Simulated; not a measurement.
# BN: reflectivity and absorption

BN, hexagonal, space group P6₃mc (No. 186), with a = 2.536 Å and c = 4.199 Å. The program computed the response with PBE, from independent transitions between the bands, on a mesh of 12 × 12 × 6 k-points, with Gaussian lines of 0.17 eV full width. The curves follow from the dielectric function for the field across the optic axis.

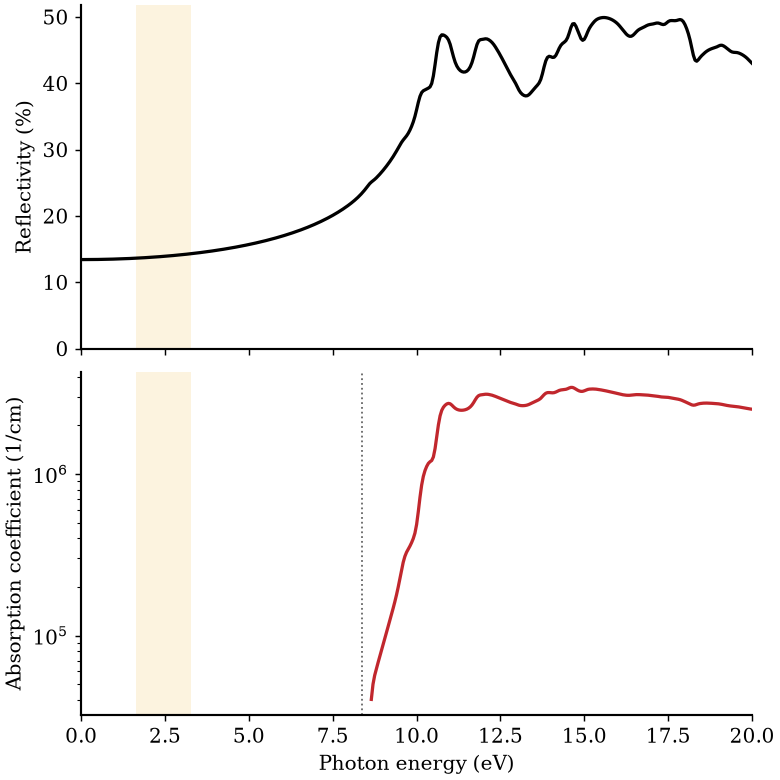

At normal incidence a surface in air reflects 13.7 % of light of 2.0 eV. The dotted line marks the smallest vertical gap on the mesh, 8.36 eV. The absorption curve is drawn from 8.6 eV on, since nearer the gap the width of the lines shapes it. At 9.5 eV the coefficient is 220000 per cm, so the intensity falls to 1/e within 44.6 nm. Visible light is shaded. All of it lies below the calculated gap, so a perfect crystal would be colourless at this level.

Small bumps, above all near the onset, can be left over from the k-mesh. Excitons are missing, so measured absorption is stronger near its onset. Local fields are left out too. The smallest gap of all, 5.42 eV on the mesh, is indirect; the weak absorption that sets in there needs phonons and is missing here. PBE as a rule gives too small gaps, so direct absorption probably starts at a higher energy in the real crystal. BN forms this wurtzite structure only under pressure.

Measured cost: 15 s on 4 threads of Intel Xeon Platinum 8488C (Sapphire Rapids), shared host (SCF and optical response, PBE, BN, 4 atoms, k-mesh 10×10×5, cutoff 420 eV, dense mesh 12×12×6).
